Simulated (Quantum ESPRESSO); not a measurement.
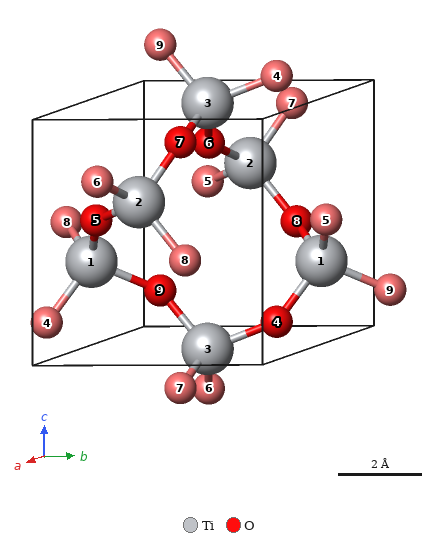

**Figure 1.** The input geometry (ball-and-stick view of the cell of the calculation, seen at an oblique angle; neighbours outside the cell are drawn fainter; atoms are numbered from 1 in the order of the input). Near neighbours in the crystal (not all of them lie inside the picture): Ti has 4 O at 1.73 to 1.86 Å; O has 2 Ti at 1.73 to 1.86 Å.

Single-point calculation, with input and output: TiO₂

- system: TiO₂ (P1, 9 atoms in the cell)
- method: Kohn-Sham DFT of a periodic cell, LDA, PseudoDojo 0.4.1 SR LDA stringent, no spin polarisation (Quantum ESPRESSO 7.5)

The structure derives from a Materials Project entry.

### Input file
```
&CONTROL
  calculation = 'scf'
  prefix = 'pwscf'
  outdir = './tmp'
  pseudo_dir = './pseudo'
  tprnfor = .true.
  tstress = .true.
  disk_io = 'nowf'
/
&SYSTEM
  ibrav = 0
  nat = 9
  ntyp = 2
  ecutwfc = 92
  nbnd = 48
  occupations = 'smearing'
  smearing = 'mv'
  degauss = 0.00999582
/
&ELECTRONS
  conv_thr = 1.8d-09
  electron_maxstep = 120
  mixing_beta = 0.5
/
ATOMIC_SPECIES
Ti    47.8670 Ti.upf
O     15.9990 O.upf
CELL_PARAMETERS angstrom
   5.5822227355    0.0000000000    0.0000000000
  -2.7911113678    4.8343466985    0.0000000000
   0.0000000000    0.0000000000    6.0824678800
ATOMIC_POSITIONS crystal
Ti     0.4684250000   -0.0011830000    0.3381180000
Ti     0.0010770000    0.4633610000    0.6636580000
Ti     0.5442310000    0.5404190000   -0.0058530000
O      0.5882390000    0.8622810000    0.1103600000
O      0.7274070000    0.1449090000    0.5469100000
O      0.2740950000    0.4148210000    0.7903840000
O      0.8420230000    0.5669460000    0.8819520000
O      0.1409980000    0.7319560000    0.4481020000
O      0.4114730000    0.2703670000    0.2112110000
K_POINTS automatic
1 1 1 0 0 0
```

Launched with:
```bash
OMP_NUM_THREADS=1 pw.x -in pw.in > pw.out
```

### Output
```
This program is part of the open-source Quantum ESPRESSO suite
     for quantum simulation of materials; please cite
         "P. Giannozzi et al., J. Phys.:Condens. Matter 21 395502 (2009);
         "P. Giannozzi et al., J. Phys.:Condens. Matter 29 465901 (2017);
         "P. Giannozzi et al., J. Chem. Phys. 152 154105 (2020);
          URL
     in publications or presentations arising from this work. More details at

     G-vector sticks info
     --------------------
     sticks:   dense  smooth     PW     G-vecs:    dense   smooth      PW
     Sum        2839    2839    703               131993   131993   16469

     Using Slab Decomposition

     bravais-lattice index     =            0
     lattice parameter (alat)  =      10.5489  a.u.
     unit-cell volume          =    1107.6980 (a.u.)^3
     number of atoms/cell      =            9
     number of atomic types    =            2
     number of electrons       =        72.00
     number of Kohn-Sham states=           48
     kinetic-energy cutoff     =      92.0000  Ry
     charge density cutoff     =     368.0000  Ry
     scf convergence threshold =      1.8E-09
     mixing beta               =       0.5000
     number of iterations used =            8  plain     mixing
     Exchange-correlation= SLA  PW   NOGX NOGC
                           (   1   4   0   0   0   0   0)

     celldm(1)=  10.548872  celldm(2)=   0.000000  celldm(3)=   0.000000
     celldm(4)=   0.000000  celldm(5)=   0.000000  celldm(6)=   0.000000

     crystal axes: (cart. coord. in units of alat)
               a(1) = (   1.000000   0.000000   0.000000 )
               a(2) = (  -0.500000   0.866025   0.000000 )
               a(3) = (   0.000000   0.000000   1.089614 )

     reciprocal axes: (cart. coord. in units 2 pi/alat)
               b(1) = (  1.000000  0.577350 -0.000000 )
               b(2) = (  0.000000  1.154701  0.000000 )
               b(3) = (  0.000000 -0.000000  0.917756 )

     PseudoPot. # 1 for Ti read from file:
     Ti.upf
     Pseudo is Norm-conserving + core correction, Zval = 12.0
     Generated using ONCVPSP code by D. R. Hamann
     Using radial grid of 1568 points,  6 beta functions with:
                l(1) =   0
                l(2) =   0
                l(3) =   1
                l(4) =   1
                l(5) =   2
                l(6) =   2

     PseudoPot. # 2 for O  read from file:
     O.upf
     Pseudo is Norm-conserving + core correction, Zval =  6.0
     Generated using ONCVPSP code by D. R. Hamann
     Using radial grid of  926 points,  5 beta functions with:
                l(1) =   0
                l(2) =   0
                l(3) =   1
                l(4) =   1
                l(5) =   2

     atomic species   valence    mass     pseudopotential
     Ti               12.00    47.86700     Ti( 1.00)
     O                 6.00    15.99900     O ( 1.00)

     No symmetry found

   Cartesian axes

     site n.     atom                  positions (alat units)
         1        Ti     tau(   1) = (   0.4690165  -0.0010245   0.3684181  )
         2        Ti     tau(   2) = (  -0.2306035   0.4012824   0.7231310  )
         3        Ti     tau(   3) = (   0.2740215   0.4680166  -0.0063775  )
         4        O      tau(   4) = (   0.1570985   0.7467573   0.1202498  )
         5        O      tau(   5) = (   0.6549525   0.1254949   0.5959208  )
         6        O      tau(   6) = (   0.0666845   0.3592455   0.8612134  )
         7        O      tau(   7) = (   0.5585500   0.4909896   0.9609872  )
         8        O      tau(   8) = (  -0.2249800   0.6338925   0.4882582  )
         9        O      tau(   9) = (   0.2762895   0.2341447   0.2301385  )

     number of k points=     1  Marzari-Vanderbilt smearing, width (Ry)=  0.0100
                       cart. coord. in units 2pi/alat
        k(    1) = (   0.0000000   0.0000000   0.0000000), wk =   2.0000000

     Dense  grid:   131993 G-vectors     FFT dimensions: (  72,  72,  72)

     Initial potential from superposition of free atoms

     starting charge      71.9959, renormalised to      72.0000
     Starting wfcs are   54 randomized atomic wfcs

     Self-consistent Calculation

     iteration #  1     ecut=    92.00 Ry     beta= 0.50
     Davidson diagonalization with overlap
     ethr =  1.00E-02,  avg # of iterations =  2.0

     total energy              =    -553.44268320 Ry
     estimated scf accuracy    <       4.44281044 Ry

     iteration #  2     ecut=    92.00 Ry     beta= 0.50
     Davidson diagonalization with overlap
     ethr =  6.17E-03,  avg # of iterations =  5.0
     Minimization algorithm failed to find Fermi energy: reverting to bisection
     Possible cause: smearing is larger than the electronic band-gap.

     total energy              =    -551.77577435 Ry
     estimated scf accuracy    <      19.46577242 Ry

     iteration #  3     ecut=    92.00 Ry     beta= 0.50
     Davidson diagonalization with overlap
     ethr =  6.17E-03,  avg # of iterations =  3.0

     total energy              =    -555.27195142 Ry
     estimated scf accuracy    <       0.66168958 Ry

     iteration #  4     ecut=    92.00 Ry     beta= 0.50
     Davidson diagonalization with overlap
     ethr =  9.19E-04,  avg # of iterations =  4.0

     total energy              =    -555.30175644 Ry
     estimated scf accuracy    <       0.33800445 Ry

     iteration #  5     ecut=    92.00 Ry     beta= 0.50
     Davidson diagonalization with overlap
     ethr =  4.69E-04,  avg # of iterations =  1.0

     total energy              =    -555.26374509 Ry
     estimated scf accuracy    <       0.16319986 Ry

     iteration #  6     ecut=    92.00 Ry     beta= 0.50
     Davidson diagonalization with overlap
     ethr =  2.27E-04,  avg # of iterations =  2.0

     total energy              =    -555.27208663 Ry
     estimated scf accuracy    <       0.02008664 Ry

     iteration #  7     ecut=    92.00 Ry     beta= 0.50
     Davidson diagonalization with overlap
     ethr =  2.79E-05,  avg # of iterations =  6.0

     total energy              =    -555.27856005 Ry
     estimated scf accuracy    <       0.00759730 Ry

     iteration #  8     ecut=    92.00 Ry     beta= 0.50
     Davidson diagonalization with overlap
     ethr =  1.06E-05,  avg # of iterations =  1.0

     total energy              =    -555.27844554 Ry
     estimated scf accuracy    <       0.00205344 Ry

     iteration #  9     ecut=    92.00 Ry     beta= 0.50
     Davidson diagonalization with overlap
     ethr =  2.85E-06,  avg # of iterations =  9.0

     total energy              =    -555.27871895 Ry
     estimated scf accuracy    <       0.00027229 Ry

     iteration # 10     ecut=    92.00 Ry     beta= 0.50
     Davidson diagonalization with overlap
     ethr =  3.78E-07,  avg # of iterations =  2.0

     total energy              =    -555.27876460 Ry
     estimated scf accuracy    <       0.00001553 Ry

     iteration # 11     ecut=    92.00 Ry     beta= 0.50
     Davidson diagonalization with overlap
     ethr =  2.16E-08,  avg # of iterations =  5.0

     total energy              =    -555.27876914 Ry
     estimated scf accuracy    <       0.00001936 Ry

     iteration # 12     ecut=    92.00 Ry     beta= 0.50
     Davidson diagonalization with overlap
     ethr =  2.16E-08,  avg # of iterations =  2.0

     total energy              =    -555.27876973 Ry
     estimated scf accuracy    <       0.00000277 Ry

     iteration # 13     ecut=    92.00 Ry     beta= 0.50
     Davidson diagonalization with overlap
     ethr =  3.84E-09,  avg # of iterations =  5.0

     total energy              =    -555.27877060 Ry
     estimated scf accuracy    <       0.00000064 Ry

     iteration # 14     ecut=    92.00 Ry     beta= 0.50
     Davidson diagonalization with overlap
     ethr =  8.86E-10,  avg # of iterations =  2.0

     total energy              =    -555.27877065 Ry
     estimated scf accuracy    <       0.00000009 Ry

     iteration # 15     ecut=    92.00 Ry     beta= 0.50
     Davidson diagonalization with overlap
     ethr =  1.22E-10,  avg # of iterations =  5.0

     total energy              =    -555.27877067 Ry
     estimated scf accuracy    <          6.6E-09 Ry

     iteration # 16     ecut=    92.00 Ry     beta= 0.50
     Davidson diagonalization with overlap
     ethr =  9.13E-12,  avg # of iterations =  2.0

     total energy              =    -555.27877067 Ry
     estimated scf accuracy    <          2.3E-09 Ry

     iteration # 17     ecut=    92.00 Ry     beta= 0.50
     Davidson diagonalization with overlap
     ethr =  3.20E-12,  avg # of iterations =  4.0

     End of self-consistent calculation

          k = 0.0000 0.0000 0.0000 ( 16469 PWs)   bands (ev):

   -53.9599 -53.6651 -53.4038 -30.6847 -30.6330 -30.6084 -30.4054 -30.3492
   -30.2852 -30.2185 -30.1340 -30.0176 -14.5949 -14.1742 -13.9622 -13.8674
   -13.7636 -13.5505  -1.9065  -1.8745  -1.7419  -1.6471  -1.3827  -1.3133
    -1.2488  -1.1824  -1.0600  -0.2792  -0.2203   0.0727   0.1323   0.2883
     0.5181   0.6638   0.8448   1.1313   4.5312   4.9725   5.1459   5.4561
     5.6147   5.7381   6.1543   6.2057   6.5438   6.9932   7.1122   7.3203

     the Fermi energy is     2.6803 ev

!    total energy              =    -555.27877067 Ry
     estimated scf accuracy    <          4.8E-11 Ry
     smearing contrib. (-TS)   =       0.00000000 Ry
     internal energy E=F+TS    =    -555.27877067 Ry

     The total energy is F=E-TS. E is the sum of the following terms:
     one-electron contribution =    -408.03521233 Ry
     hartree contribution      =     221.82136160 Ry
     xc contribution           =    -100.75795032 Ry
     ewald contribution        =    -268.30696962 Ry

     convergence has been achieved in  17 iterations

     Forces acting on atoms (cartesian axes, Ry/au):

     atom    1 type  1   force =    -0.04167366    0.01233795   -0.07665216
     atom    2 type  1   force =     0.01906280    0.00439176    0.01131526
     atom    3 type  1   force =    -0.06690459   -0.01794260    0.07432670
     atom    4 type  2   force =    -0.01530690   -0.00424492    0.01889136
     atom    5 type  2   force =     0.01474895    0.02630024    0.01795169
     atom    6 type  2   force =    -0.05012346    0.01387880   -0.03698624
     atom    7 type  2   force =     0.07275708    0.00086037   -0.03665766
     atom    8 type  2   force =     0.01887514   -0.02367253    0.02166198
     atom    9 type  2   force =     0.04856464   -0.01190907    0.00614907

     Total force =     0.187280     Total SCF correction =     0.000013

     Computing stress (Cartesian axis) and pressure

          total   stress  (Ry/bohr**3)                   (kbar)     P=      -40.90
  -0.00013741   0.00017082  -0.00001442          -20.21       25.13       -2.12
   0.00017082  -0.00033115   0.00011434           25.13      -48.71       16.82
  -0.00001442   0.00011434  -0.00036558           -2.12       16.82      -53.78

=------------------------------------------------------------------------------=
   JOB DONE.
=------------------------------------------------------------------------------=
```

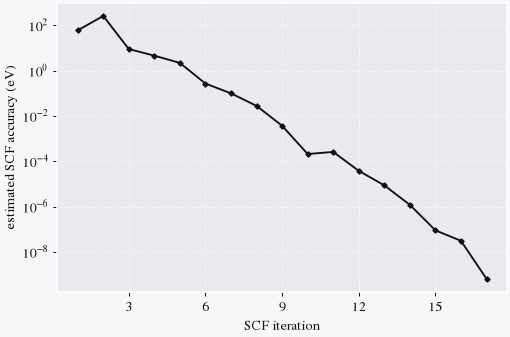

**Figure 2.** Convergence of the self-consistent field: estimated SCF accuracy against the iteration. The field takes 17 iterations in all.

### Results in brief

```json
{"quantity": "outcome", "value": "converged"}
{"quantity": "space group (tolerance 0.01 Å)", "value": "P1 (1)"}
{"quantity": "electrons treated", "value": "72"}
{"quantity": "free energy", "value": "−7554.9526 eV"}
{"quantity": "Fermi energy", "value": "2.680 eV"}
{"quantity": "gap on the k-point mesh", "value": "3.40 eV"}
{"quantity": "pressure", "value": "−4.09 GPa"}
{"quantity": "largest force (length of the vector)", "value": "2.612 eV/Å"}
{"quantity": "hardware", "value": "1 thread of Intel Xeon @ 2.50GHz (Skylake/Cascade Lake), 12 GiB of memory available, shared host"}
{"quantity": "wall time", "value": "41 s"}
{"quantity": "peak memory", "value": "0.2 GiB"}
```

### Remarks

The settings depart from the standard set-up of this series, which can bear on the numbers. Points of doubt noted for this run: coarse mesh.
